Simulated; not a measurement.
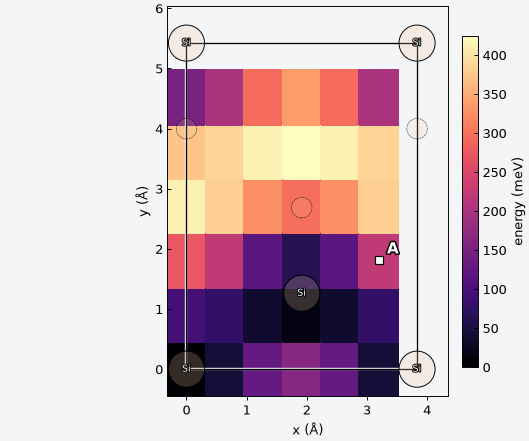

F on a Si(110) slab cut from the Fd-3m phase, its upper half relaxed before the scan (12 atoms of substrate and one adsorbate in a 2 × 1 cell). F is moved over the surface cell at a fixed height above a rigid substrate; the origin of the map has the adsorbate above Si9; the height is held at 3.00 Å. Places are given modulo a cell vector. The map is drawn in real space over the plane of the surface. Grid: 6 × 6 points; 24 points were computed and 12 follow by symmetry. Places are given in fractions of the 1 × 1 surface cell. Energies: meV, counted from the lowest grid point. The magnetic moment jumps between some neighbouring points. At a fixed height the lowest place need not be the adsorption site. Method: DFT PBE+D3(BJ), scalar-relativistic, plane waves, PAW. Settings: cutoff 420 eV, k-mesh 4×5×1, gaussian smearing 0.05 eV, spin-polarised.

In the figure: one coloured cell a grid point, labelled circles for the atoms of the top layer and small ones for the second layer, the outline of one cell of the plane, the point A.

Question: Which way does the force act at A, and how strong is it?

Answer: A, at (5/6, 2/6) of the cell vectors, is not a stationary point. The computed force is 0.24 eV/Å in the plane, pointing down and left in the picture (components −0.14 and −0.19 eV/Å).

Run time: the run behind this (13 atoms in its input) took 22 min of wall time on 2 threads of AMD EPYC 9R45 (Zen 5). The command was `dft run input.yaml --threads 2 --pin off --max-ram 6144MiB --backend cpu --events-out ev --progress --plain --runs-dir out`. The host was shared, so the time is rough. The program was a development build.
